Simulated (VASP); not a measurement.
**Lattice of LaB6 across functionals and dispersion corrections**

How close do the usual functionals, with and without dispersion, come to the cell of LaB6? The levels: LDA, PBEsol, PBE, r2SCAN, PBE + D3(BJ), r2SCAN + rVV10, vdW-DF-cx and PBE + TS. The start is a cell from a database of measured crystal structures.

Calculated with VASP 6.6.1; LDA; plane waves and PAW (La, B), in the first sound run; inputs show where later runs differ.

**Measured values to reproduce.**

“Magnetostriction of AlFe2B2 in High Magnetic Fields” (2020, arxiv:2008.00057) reports for LaB6, cubic hexaboride, by powder XRD, LeBail fit (NIST SRM 660b reference powder, 300 K): lattice constant a (a at zero magnetic field) 4.157 ± 0.0001 Å [LaB6 is also the reference standard used to calibrate the diffraction geometry, so the …].

Most raw output is cut from this account.

### Step 1. The structure

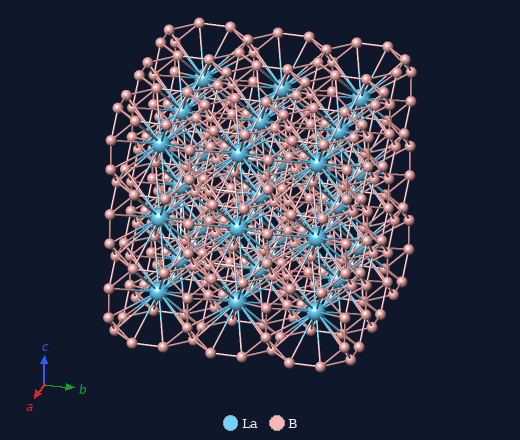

The starting structure, seen slightly off an axis (lanthanum blue, boron pink). 2×2×2 cells are drawn. Some periodic images of atoms are drawn too.

Structure file:

```xyz
7
Lattice="4.1570 0.0000 0.0000 0.0000 4.1570 0.0000 0.0000 0.0000 4.1570" Properties=species:S:1:pos:R:3 pbc="T T T"
La    0.0000    0.0000    0.0000
B     0.8210    2.0785    2.0785
B     2.0785    0.8210    2.0785
B     3.3360    2.0785    2.0785
B     2.0785    3.3360    2.0785
B     2.0785    2.0785    0.8210
B     2.0785    2.0785    3.3360
```

### Step 2. Relaxation with LDA

The start need not lie at this functional's minimum. ISIF = 3 frees volume, shape and positions, and EDIFFG sets the threshold on forces and stress at which the search stops. LDA, the lowest rung, knows the local density alone.

File INCAR:

```
SYSTEM = LaB6
PREC = Accurate
ENCUT = 520
EDIFF = 1E-06
NELM = 100
ISMEAR = -1
SIGMA = 0.05
LREAL = .FALSE.
ALGO = Normal
GGA = CA
NBANDS = 21
LASPH = .TRUE.
LORBIT = 11
LWAVE = .FALSE.
LCHARG = .FALSE.
KPAR = 8
IBRION = 2
NSW = 60
ISIF = 3
EDIFFG = -0.01
```

File POSCAR:

```
LaB6
1.0
    4.1570000000      0.0000000000      0.0000000000
    0.0000000000      4.1570000000      0.0000000000
    0.0000000000      0.0000000000      4.1570000000
La B
1 6
Direct
    0.0000000000      0.0000000000      0.0000000000
    0.1975000000      0.5000000000      0.5000000000
    0.5000000000      0.1975000000      0.5000000000
    0.8025000000      0.5000000000      0.5000000000
    0.5000000000      0.8025000000      0.5000000000
    0.5000000000      0.5000000000      0.1975000000
    0.5000000000      0.5000000000      0.8025000000
```

File KPOINTS:

```
Automatic mesh
0
Gamma
6 6 6
0 0 0
```

PAW data sets: La and B (PBE family, release 64).

On the command line:

```bash
mpirun -np 8 vasp_std
```

The job ended after 26 s (8 MPI ranks of Intel Xeon Platinum 8488C (Sapphire Rapids), shared host; peak memory 1.6 GiB; 3.2 min of CPU time).

This run has no spin polarisation. Its electron count is odd, so without a moment it is a metal by construction. The PAW data sets were made with PBE, though LDA sets exist; this is a small mismatch. The run keeps the 48 symmetry operations of its start, so it cannot find a distortion of lower symmetry.

Step by step:

```tsv
step	energy less that of the first step (eV)	largest force (eV/Å)	pressure (GPa)	volume (Å³)
1	0.0000	0.7144	-7.27	71.84
2	0.0995	1.8907	7.94	67.10
3	-0.0771	0.2378	-1.84	69.87
4	-0.0799	0.2339	1.29	68.57
5	-0.0846	0.0182	-0.12	69.14
6	-0.0846	0.0236	-0.09	69.13
7	-0.0846	0.0233	0.19	69.04
8	-0.0846	0.0039	0.04	69.09
```

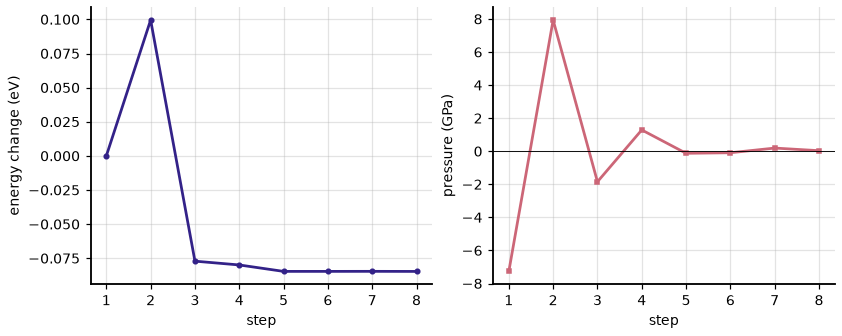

Energy and pressure along the relaxation.

```tsv
conventional cell, symmetrised	before	after	change
a (Å)	4.157	4.103	-1.3 %
b (Å)	4.157	4.103	-1.3 %
c (Å)	4.157	4.103	-1.3 %
volume (Å³/atom)	10.26	9.87	-3.8 %
```

Final coordinates:

```xyz
7
Lattice="4.1033 0.0000 0.0000 0.0000 4.1033 0.0000 0.0000 0.0000 4.1033" Properties=species:S:1:pos:R:3 pbc="T T T"
La    0.0000    0.0000    0.0000
B     0.8196    2.0517    2.0517
B     2.0517    0.8196    2.0517
B     3.2838    2.0517    2.0517
B     2.0517    3.2838    2.0517
B     2.0517    2.0517    0.8196
B     2.0517    2.0517    3.2838
```

Numbers from this step:

```
electrons                       : 29
bands                           : 21
irreducible k-points            : 20
symmetry operations             : 48
free energy (TOTEN)             : -53.6816 eV
energy at zero smearing         : -53.6771 eV
Fermi energy                    : 8.685 eV
pressure                        : 0.03590 GPa
metallic                        : yes
SCF cycles over all ionic steps : 63
```

It ends with a largest force of 0.004 eV/Å and a pressure of 0.04 GPa. The volume lies -3.8 % from that of the database's start, which holds the thermal and zero-point expansion of its experiment. LDA is known to overbind. The conventional cell has a = 4.103 Å.

### Step 3. Relaxation with PBEsol

This step: PBEsol; plane waves and PAW (La, B) (VASP 6.6.1).

PBEsol restores the gradient expansion of exchange and is tuned for the cells of solids.

Edit INCAR of step 2 so:

```diff
@@ -9,3 +9,3 @@
 ALGO = Normal
-GGA = CA
+GGA = PS
 NBANDS = 21
```

POSCAR is that of step 2.

KPOINTS is that of step 2.

On the command line:

```bash
mpirun -np 8 vasp_std
```

Run time: 32 s. Hardware: 8 MPI ranks; peak memory 1.7 GiB.

The PAW data sets were made with PBE, which is usual practice but a small mismatch for other functionals.

Step by step:

```tsv
step	energy less that of the first step (eV)	largest force (eV/Å)	pressure (GPa)	volume (Å³)
1	0.0000	0.5972	-3.71	71.84
2	0.0699	1.4392	4.38	69.39
3	-0.0289	0.0894	-1.12	70.95
4	-0.0289	0.1039	-1.07	70.94
5	-0.0304	0.0485	0.67	70.21
6	-0.0311	0.0082	0.04	70.47
```

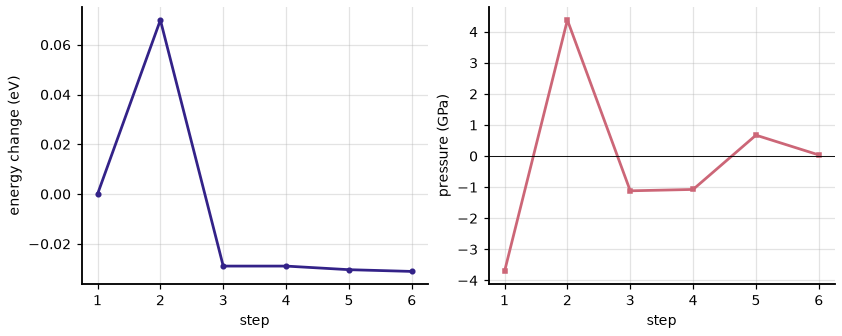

Energy and pressure along the relaxation.

```tsv
conventional cell, symmetrised	before	after	change
a (Å)	4.157	4.131	-0.6 %
b (Å)	4.157	4.131	-0.6 %
c (Å)	4.157	4.131	-0.6 %
volume (Å³/atom)	10.26	10.07	-1.9 %
```

The relaxed structure:

```
La B
1.0
     4.13051    0.00000    0.00000
     0.00000    4.13051    0.00000
     0.00000    0.00000    4.13051
La B
1 6
Direct
  0.00000 0.00000 0.00000
  0.19953 0.50000 0.50000
  0.50000 0.19953 0.50000
  0.80047 0.50000 0.50000
  0.50000 0.80047 0.50000
  0.50000 0.50000 0.19953
  0.50000 0.50000 0.80047
```

This step gave:

```yaml
free_energy_toten: -51.5276 eV
energy_at_zero_smearing: -51.5231 eV
fermi_energy: 8.644 eV
pressure: 0.03810 GPa
scf_cycles_over_all_ionic_steps: 52
```

It ends at 10.07 Å³/atom, -1.9 % from the start, with 0.04 GPa left. The conventional cell has a = 4.131 Å.

### Step 4. Relaxation with PBE

This step: PBE; plane waves and PAW (La, B) (VASP 6.6.1).

PBE, the usual starting point, adds the gradient of the density.

Edit INCAR of step 3 so:

```diff
@@ -9,3 +9,3 @@
 ALGO = Normal
-GGA = PS
+GGA = PE
 NBANDS = 21
```

POSCAR is that of step 3.

KPOINTS is that of step 3.

On the command line:

```bash
mpirun -np 8 vasp_std
```

Wall time 19 s (8 MPI ranks); peak memory 1.6 GiB; 2.1 min of CPU time.

The steps of the relaxation:

```tsv
step	energy less that of the first step (eV)	largest force (eV/Å)	pressure (GPa)	volume (Å³)
1	0.0000	0.5831	-0.74	71.84
2	0.0545	1.2082	2.12	71.35
3	-0.0163	0.0012	0.03	71.68
```

```tsv
conventional cell, symmetrised	before	after	change
a (Å)	4.157	4.154	-0.1 %
b (Å)	4.157	4.154	-0.1 %
c (Å)	4.157	4.154	-0.1 %
volume (Å³/atom)	10.26	10.24	-0.2 %
```

Final coordinates:

```xyz
7
Lattice="4.1539 0.0000 0.0000 0.0000 4.1539 0.0000 0.0000 0.0000 4.1539" Properties=species:S:1:pos:R:3 pbc="T T T"
La    0.0000    0.0000    0.0000
B     0.8295    2.0770    2.0770
B     2.0770    0.8295    2.0770
B     3.3244    2.0770    2.0770
B     2.0770    3.3244    2.0770
B     2.0770    2.0770    0.8295
B     2.0770    2.0770    3.3244
```

It ends at 10.24 Å³/atom, -0.2 % from the start, with 0.03 GPa left. The conventional cell has a = 4.154 Å.

### Step 5. Relaxation with r2SCAN

This step: r2SCAN; plane waves and PAW (La, B) (VASP 6.6.1).

r2SCAN adds the kinetic-energy density, costs more than a GGA and is run with LASPH.

Edit INCAR of step 4 so:

```diff
@@ -9,5 +9,5 @@
 ALGO = Normal
-GGA = PE
+METAGGA = R2SCAN
+LASPH = .TRUE.
 NBANDS = 21
-LASPH = .TRUE.
 LORBIT = 11
```

POSCAR is that of step 4.

KPOINTS is that of step 4.

On the command line:

```bash
mpirun -np 8 vasp_std
```

Elapsed: 50 s, on 8 MPI ranks; peak memory 1.7 GiB.

The steps of the relaxation:

```tsv
step	energy less that of the first step (eV)	largest force (eV/Å)	pressure (GPa)	volume (Å³)
1	0.0000	0.6484	-1.33	71.84
2	0.0748	1.4033	3.17	70.95
3	-0.0203	0.0031	0.08	71.55
```

```tsv
conventional cell, symmetrised	before	after	change
a (Å)	4.157	4.152	-0.1 %
b (Å)	4.157	4.152	-0.1 %
c (Å)	4.157	4.152	-0.1 %
volume (Å³/atom)	10.26	10.22	-0.4 %
```

Final coordinates:

```
La B
1.0
     4.15157    0.00000    0.00000
     0.00000    4.15157    0.00000
     0.00000    0.00000    4.15157
La B
1 6
Direct
  0.00000 0.00000 0.00000
  0.19987 0.50000 0.50000
  0.50000 0.19987 0.50000
  0.80013 0.50000 0.50000
  0.50000 0.80013 0.50000
  0.50000 0.50000 0.19987
  0.50000 0.50000 0.80013
```

It ends at 10.22 Å³/atom, -0.4 % from the start, with 0.08 GPa left. The conventional cell has a = 4.152 Å.

### Step 6. Relaxation with PBE + D3(BJ)

This step: PBE with D3(BJ); plane waves and PAW (La, B) (VASP 6.6.1).

A dispersion term adds the long-range attraction that semilocal functionals lack. D3 with Becke-Johnson damping keeps a finite attraction at short range.

Edit INCAR of step 5 so:

```diff
@@ -9,5 +9,6 @@
 ALGO = Normal
-METAGGA = R2SCAN
+GGA = PE
+IVDW = 12
+NBANDS = 21
 LASPH = .TRUE.
-NBANDS = 21
 LORBIT = 11
```

POSCAR is that of step 5.

KPOINTS is that of step 5.

On the command line:

```bash
mpirun -np 8 vasp_std
```

It took 39 s on 8 MPI ranks; peak memory 1.9 GiB; 4.4 min of CPU time.

Dispersion corrections of this kind ignore metallic screening and tend to overbind metals.

It ends at 10.01 Å³/atom, -2.4 % from the start, with -0.07 GPa left. The conventional cell has a = 4.123 Å. Against plain PBE, the dispersion term moves a by -0.7 %.

### Step 7. Relaxation with r2SCAN + rVV10

This step: r2SCAN with rVV10; plane waves and PAW (La, B) (VASP 6.6.1).

LUSE_VDW switches on a nonlocal correlation term for dispersion.

Edit INCAR of step 6 so:

```diff
@@ -9,6 +9,9 @@
 ALGO = Normal
-GGA = PE
-IVDW = 12
+METAGGA = R2SCAN
+LUSE_VDW = .TRUE.
+IVDW_NL = 2
+BPARAM = 11.95
+CPARAM = 0.0093
+LASPH = .TRUE.
 NBANDS = 21
-LASPH = .TRUE.
 LORBIT = 11
```

POSCAR is that of step 6.

KPOINTS is that of step 6.

On the command line:

```bash
mpirun -np 8 vasp_std
```

Wall time 4.7 min (8 MPI ranks); peak memory 2.9 GiB.

It ends at 10.19 Å³/atom, -0.7 % from the start, with 0.00 GPa left. The conventional cell has a = 4.148 Å. Against plain r2SCAN, the dispersion term moves a by -0.1 %.

### Step 8. Relaxation with vdW-DF-cx

This step: vdW-DF-cx; plane waves and PAW (La, B) (VASP 6.6.1).

vdW-DF-cx takes its exchange from the same plasmon model as its correlation.

Edit INCAR of step 7 so:

```diff
@@ -9,7 +9,5 @@
 ALGO = Normal
-METAGGA = R2SCAN
+GGA = CX
+AGGAC = 0
 LUSE_VDW = .TRUE.
-IVDW_NL = 2
-BPARAM = 11.95
-CPARAM = 0.0093
 LASPH = .TRUE.
```

POSCAR is that of step 7.

KPOINTS is that of step 7.

On the command line:

```bash
mpirun -np 8 vasp_std
```

Elapsed: 2.6 min, on 8 MPI ranks; peak memory 3.3 GiB; 19 min of CPU time.

It ends at 10.18 Å³/atom, -0.8 % from the start, with 0.03 GPa left. The conventional cell has a = 4.146 Å.

### Step 9. Relaxation with PBE + TS

This step: PBE with TS; plane waves and PAW (La, B) (VASP 6.6.1).

The Tkatchenko-Scheffler scheme scales free-atom polarisabilities by Hirshfeld volumes.

Edit INCAR of step 8 so:

```diff
@@ -9,7 +9,6 @@
 ALGO = Normal
-GGA = CX
-AGGAC = 0
-LUSE_VDW = .TRUE.
+GGA = PE
+IVDW = 20
+NBANDS = 21
 LASPH = .TRUE.
-NBANDS = 21
 LORBIT = 11
```

POSCAR is that of step 8.

KPOINTS is that of step 8.

On the command line:

```bash
mpirun -np 8 vasp_std
```

The job ended after 9.2 s (8 MPI ranks).

VASP stopped before it finished a first electronic cycle.

VASP's message: “Error: missing parameters C6 for the following elements: La. Use flag VDW_C6 or VDW_C6au to define C6 for each atomic type in”. No number of this run is used.

### Step 10. The cells as a table

This step: relaxed cells at several levels; plane waves and PAW (VASP 6.6.1).

This step runs nothing: it gathers the runs above.

Lengths are those of the conventional cell; cost is the wall time of each run, as given at its step, times its ranks, without the set-up around it. Results by level, by row:

```tsv
level	volume (Å³/atom)	change from the start (%)	a (Å)	cost (core minutes)
LDA	9.87	-3.8	4.103	3.47
PBEsol	10.07	-1.9	4.131	4.27
PBE	10.24	-0.2	4.154	2.53
r2SCAN	10.22	-0.4	4.152	6.67
PBE + D3(BJ)	10.01	-2.4	4.123	5.2
r2SCAN + rVV10	10.19	-0.7	4.148	37.9
vdW-DF-cx	10.18	-0.8	4.146	20.9
```

### Step 11. What came out

* volume, LDA: 9.870 Å³/atom
* volume, PBEsol: 10.07 Å³/atom
* volume, PBE: 10.24 Å³/atom
* volume, r2SCAN: 10.22 Å³/atom
* volume, PBE + D3(BJ): 10.01 Å³/atom
* volume, r2SCAN + rVV10: 10.19 Å³/atom
* volume, vdW-DF-cx: 10.18 Å³/atom

What this shows: For LaB6 the levels give volumes between 9.870 Å³/atom (LDA) and 10.24 Å³/atom (PBE), a spread of 3.7 %, while the cost of the finished runs spans a factor of 15. Within 1 % of experiment on every length: PBEsol, PBE, r2SCAN, PBE + D3(BJ), r2SCAN + rVV10 and vdW-DF-cx. The nearest, PBE, is among the cheap ones. Thermal and zero-point expansion, often some tenths of a per cent in length, bear on this order: with the measured lengths lowered by an assumed 0.4 % the nearest becomes vdW-DF-cx. The costs hold the number of ionic steps as well as the price of the functional. Adding D3(BJ) to PBE changes the volume by -2.2 % (a by -0.7 %). Adding rVV10 to r2SCAN changes the volume by -0.3 % (a by -0.1 %). Pairwise corrections of the D and TS kind ignore the screening in a metal, so they may overbind here. Within 0.02 Å all end in space group Pm-3m; the runs can't lower the symmetry of the start. Not obtained: PBE + TS, because the run was refused. Each is a single relaxation on the plane waves of the start cell, so larger changes of volume carry a basis-set error that was not tested here.

Computed beside measured:

```
              quantity  measured             LDA          PBEsol             PBE          r2SCAN    PBE + D3(BJ)  r2SCAN + rVV10       vdW-DF-cx
lattice constant a (Å)     4.157  4.103 (-1.3 %)  4.131 (-0.6 %)  4.154 (-0.1 %)  4.152 (-0.1 %)  4.123 (-0.8 %)  4.148 (-0.2 %)  4.146 (-0.3 %)
```

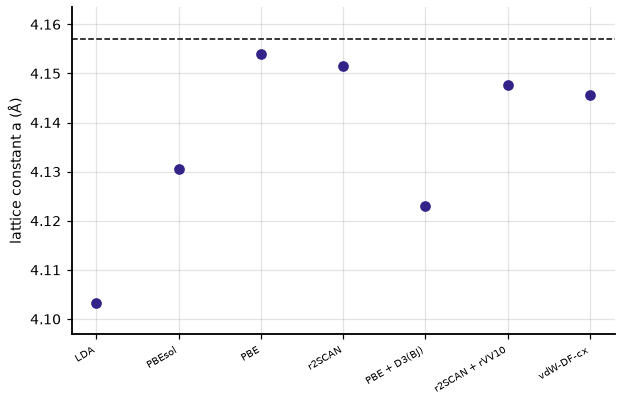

The lattice constant a by level; the dashed line is the measured value.

Measured values from arxiv:2008.00057 (2020).

**Verdict.** For the lattice constant a, of the levels listed nearest comes PBE (-0.1 %, good agreement) and farthest LDA (-1.3 %, fair agreement). The grades are ours: good and fair within 0.7 and 1.5 % for the lattice constant a. Zero-point motion and thermal expansion (measured at up to 300 K) are not in the computed lattice constants.

[Lines on the potential files, build, host, timing and source positions are cut from VASP's logs without a mark.]

[Logs are printed without paths, hosts, clocks, repeated set-up lines and the standing remarks that a program may print on its own settings, such as how far it seeks lower states.]

[Hosts, paths, dates, database ids (printed as entryN), source tags and the programs' standing remarks are cut or masked in the printed files.]

[A measured line is paired with the nearest computed mode of its activity, which favours agreement.]

[In band tables of VASP the shares of atoms and orbitals are scaled to a sum of 1 inside the atoms' spheres.]
